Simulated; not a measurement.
# Where V_N (site 2) puts its levels in the gap of Th3N4 (R-3m), part 2 of 2

Charge states of V_N (site 2) in Th3N4 (R-3m), set against the band edges. Model: a cell of 42 host atoms with 1 N taken out.

Place-levels on r2SCAN runs: charge-transition levels and formation energies with image-charge correction and potential alignment at the atomic sites.

So far: Starting point; The runs of each charge state; Levels against the band edges, r2SCAN.

## 3. Levels against the band edges, r2SCAN (continued)

Levels between the charges placed, in eV above the valence top:

|  | gap (eV) | (+3/+2) | (+2/+1) | (+1/0) |
| --- | --- | --- | --- | --- |
| r2SCAN | 1.78 | 0.14 | 1.03 | 1.82 |

Corrections by state:

| charge | moment (μB) | image terms and alignment (eV) | band filling (eV) | ε used | over the lowest of its charge, as the program ranks them, band filling apart (eV) |
| --- | --- | --- | --- | --- | --- |
| +3 | 0.0 | -0.008 | - | principal values (46.99, 46.99, 51.76) | 0.000 |
| +2 | 1.0 | -0.085 | - | principal values (46.99, 46.99, 51.76) | 0.000 |
| +1 | 0.0 | -0.095 | - | principal values (46.99, 46.99, 51.76) | 0.000 |
| 0 | 1.0 | 0.000 | - | - | 0.000 |
| +3 | 2.0 | -0.253 | - | principal values (46.99, 46.99, 51.76) | 0.250 |

The charged structures listed were also run neutral, and place-levels reads from each pair, by the potential or the spins, how wide the charge is by which they differ; that can be the carrier of either run.

| charge | rms radius (Å) | spread where it is widest against the cell (Å) | wide from (Å) | reading |
| --- | --- | --- | --- | --- |
| +3 | 3.0 | 1.44 | 1.15 | wide |
| +2 | 3.3 | 1.60 | 1.15 | wide |
| +1 | 4.4 | 3.24 | 1.73 | wide |

The neutral runs of these pairs need not share the spin of the lowest neutral state, and very wide values only mean spread over the cell.

From the program's caveats on the states, each cut to its opening words:

- charge +3: it parts from the run at its places by a charge that spreads by about 1.4 Å along one vector (1.2 Å or more is wide), by its potential at epsilon [9.31, 9.31, [...]
- charge +3: its alignment with the host at atomic sites is doubtful: the mean over the far sites moves by +0.0757 eV from their farther parts to their nearer, more than [...]
- charge +3: its displacements don't fall off away from the defect: farther atoms stand 0.066 Å off the host's places
- charge +2 (1 μB): it parts from the run at its places by a charge that spreads by about 1.6 Å along one vector (1.2 Å or more is wide), by its potential at epsilon [9.31, 9.31, [...]
- charge +2 (1 μB): its displacements don't fall off away from the defect: farther atoms stand 0.037 Å off the host's places
- charge +2 (1 μB), 0 (1 μB), +3 (2 μB): flagged: stability check not made
- charge +1: it parts from the run at its places by a charge that spreads by about 3.2 Å along one vector (1.7 Å or more is wide), by its potential at epsilon [9.31, 9.31, [...]
- charge +1: its displacements don't fall off away from the defect: farther atoms stand 0.022 Å off the host's places
- charge +3 (2 μB): it parts from the run at its places by a charge that spreads by about 2.6 Å along one vector (1.6 Å or more is wide), by its potential at epsilon [9.31, 9.31, [...]
- charge +3 (2 μB): its alignment with the host at atomic sites is doubtful: the mean over the far sites moves by +0.1010 eV from their farther parts to their nearer, more than [...]
- charge +3 (2 μB): its displacements don't fall off away from the defect: farther atoms stand 0.036 Å off the host's places
- charge +3 (2 μB): its moments are held at its close (magnetization.spin_locking), by a field of 0.186 eV a Bohr magneton, and its energy and levels are of the state that this [...]

Chemical potentials of the elements' reference phases, run alike. Formation energies (elemental references), with the Fermi level at the valence top and at the conduction bottom (gap 1.78 eV):

| charge | at valence top (eV) | at conduction bottom (eV) | correction included (eV) |
| --- | --- | --- | --- |
| +3 | 1.26 | 6.59 | -0.01 |
| +2 | 1.40 | 4.96 | -0.09 |
| +1 | 2.43 | 4.20 | -0.09 |
| 0 | 4.25 | 4.25 | 0.00 |

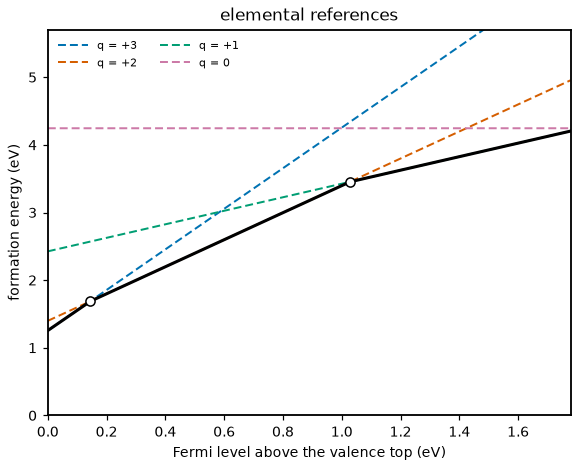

Formation energy against Fermi level; the thick line follows the lowest charge state and circles mark the transition levels.

The charge transition levels (eV, zero at the valence-band top of the host):

|  | conduction bottom | valence top |
| --- | --- | --- |
| V_N2 | 1.78 | 0.00 |

|  | level | energy (eV) |
| --- | --- | --- |
| V_N2 | (+3/+2) | 0.14 |
| V_N2 | (+2/+1) | 1.03 |
| V_N2 | (+1/0) | 1.82 |

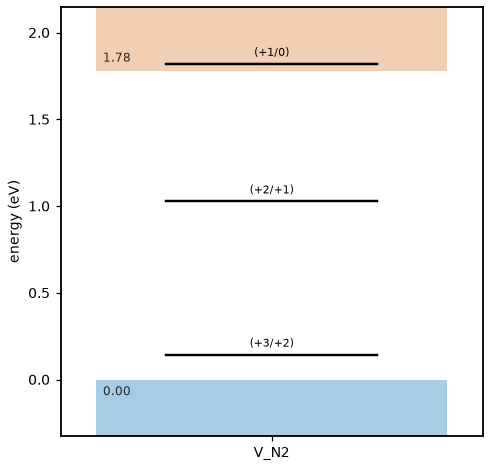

Charge transition levels. Shaded: valence and conduction bands.

## 4. What a wrong or other choice does

In this try the input is made faulty on purpose, to show what that does.

Another version of the file is tried.

levels.try0.yaml is levels.point.yaml with these lines changed:

```diff
+defect_position:
+  qp1.point.run: [0.3115, 0.041, 0.631]
+  qp2_M1.point.run: [0.9315, 0.661, 0.251]
+  qp3.point.run: [0.3115, 0.041, 0.631]
+  qp3_M2.point.run: [0.0615, 0.791, 0.381]
```

Command:

```sh
> dft place-levels levels.try0.yaml -- --threads 4 --pin off --max-ram 7536MiB
```

What it wrote:

```text
Error: states: the alignment at the far atoms does not stand for every charged run (states[1] (qp1.point.run): no potential alignment: what the cell's atoms and the host's sites leave over but for strayed atoms and the sites that these left (strays included: [...]
```

The change: the charge placed away from the defect.

The command refused this file.

## 5. Summary of results

```json
{
  "gap of the host": "1.78 eV (r2SCAN)",
  "level (plus 3/plus 2)": "0.14 eV above the valence top",
  "level (plus 2/plus 1)": "1.03 eV above the valence top",
  "level (plus 1/0)": "1.82 eV above the valence top, past the conduction bottom",
  "lowest of the charges placed, just above the valence top (0.02 eV)": "+3",
  "lowest of the charges placed, just below the conduction bottom (0.02 eV)": "+1",
  "lowest formation energy at mid-gap of the charges run, elemental references": "3.18 eV"
}
```

In words: Of the charges placed (0, +1, +2 and +3), the lowest changes at 0.14 eV (+3/+2) and 1.03 eV (+2/+1) above the valence top, in a gap of 1.78 eV. (+3/+2) and (+1/0) lie 0.14 and 0.04 eV from a band edge, less than the doubt on such levels. Charges above +3 and below 0 were not placed, so these runs say nothing of levels that involve them. States placed: +3 at 0 μB and 2 μB; +2 at 1 μB; +1 at 0 μB; 0 at 1 μB. Other spin states or structures, where not listed, weren't placed. The program doubts the alignment of potentials for at least one state, a sign that the cell is small. Keep in mind: one k-point off the zone centre stands for the whole zone; the images are only 7.7 Å apart; r2SCAN makes the gap too small and tends to spread out bound carriers; where a gas molecule sets a chemical potential or the host's formation energy, its binding is uncorrected; spin–orbit coupling, which can matter with heavy atoms, is left out.

Measured cost of this study's runs, whether or not they are used above, all on 4 threads of Arm Neoverse V2, shared host:

| run | level | formula | atoms | charge | k-mesh | cutoff | runs | wall time |
| --- | --- | --- | --- | --- | --- | --- | --- | --- |
| cell relaxation | r2SCAN | Th3N4 | 7 | 0 | 8×8×8 | 500 eV | 1 | 39 s |
| SCF | r2SCAN | Th3N4 | 7 | 0 | 8×8×8 | 500 eV | 1 | 6.7 s |
| SCF | r2SCAN | Th3N4 | 42 | 0 | 1×1×1 | 500 eV | 1 | 5.3 s |
| relaxation of atoms | r2SCAN | Th3N4 | 42 | 0 | 1×1×1 | 500 eV | 2 | 22 to 99 s each |
| relaxation of atoms | r2SCAN, spin-polarised | Th18N23 | 41 | 0 to +3 | 1×1×1 | 500 eV | 3 | 2.5 to 5.1 min each |
| relaxation of atoms | r2SCAN | Th18N23 | 41 | +1 to +3 | 1×1×1 | 500 eV | 2 | 86 to 94 s each |
| relaxation of atoms | r2SCAN | Th3N4 | 7 | 0 | 2×3×1 | 500 eV | 1 | 4.6 s |
| SCF and fields at the nuclei, from a saved state | r2SCAN, spin-polarised | Th18N23 | 41 | 0 to +3 | 1×1×1 | 500 eV | 3 | 31 to 33 s each |
| SCF, from a saved state | r2SCAN | Th18N23 | 41 | +1 to +3 | 1×1×1 | 500 eV | 2 | 11 s each |
| SCF, from a saved state | r2SCAN, spin-polarised | Th18N23 | 41 | 0 | 1×1×1 | 500 eV | 4 | 48 to 59 s each |
| SCF and bands | r2SCAN | Th3N4 | 7 | 0 | 2×3×1 | 500 eV | 1 | 28 s |
| place-levels (post-processing) | r2SCAN | Th18N23 | 41 | 0 | – | – | 1 | 0.39 s |
| place-levels (post-processing) (ended with an error) | r2SCAN | Th18N23 | 41 | 0 | – | – | 1 | 0.38 s |

Each time is that of one step. Some steps read the files of earlier runs, which need not all be listed here.

[Logs are printed without paths, hosts, clocks, repeated set-up lines and the standing remarks that a program may print on its own settings, such as how far it seeks lower states.]

[Hosts, paths, dates, database ids (printed as entryN), source tags and the programs' standing remarks are cut or masked in the printed files.]

[Where a table of states has a column of steps, it counts the stored structures, which are thinned; the runs took as many ionic steps or more.]

[A defect's name tells the site on which it was built; relaxed atoms can leave that site.]

[For some hosts the program warned that the k-mesh of the response run may be too coarse for force constants and the static dielectric constant; such warnings are not shown here.]
